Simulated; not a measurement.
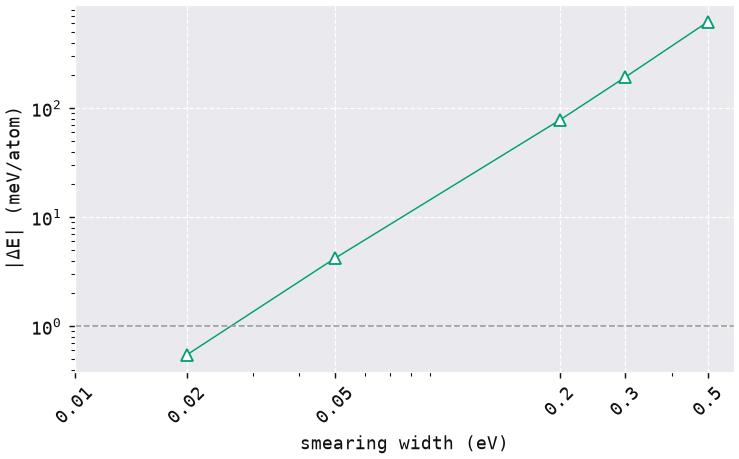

Scan of the smearing width.
FeCo₃ (Pm-3m, 4 atoms in the cell); DFT PBEsol, scalar-relativistic, plane waves, PAW; cutoff 420 eV, 12×12×12 k-mesh, collinear spins, Fermi–Dirac smearing.
ΔE is the free energy less its value at the smallest setting, 0.01 eV.
Dashed lines or grey bands mark the tolerance: 1 meV/atom.
On logarithmic panels, open markers lie below the reference value and filled ones above.

What is enough for the free energy to 1 meV/atom?

The free energy is within 1 meV/atom of the smallest setting's value from 0.02 eV down. It is off by 620 meV/atom at 0.5 eV, 78 meV/atom at 0.2 eV and 4.2 meV/atom at 0.05 eV (always below it). The free energy falls with the width because it holds the −TS term of the fractional occupations.

Cost: 6 timed runs behind this (PBEsol single point; inputs of 4 atoms) needed 17 to 26 s of wall time each (median 18 s), on one thread of Intel Xeon 6975P-C (Granite Rapids). The hosts were shared with other jobs. The program was a development build.
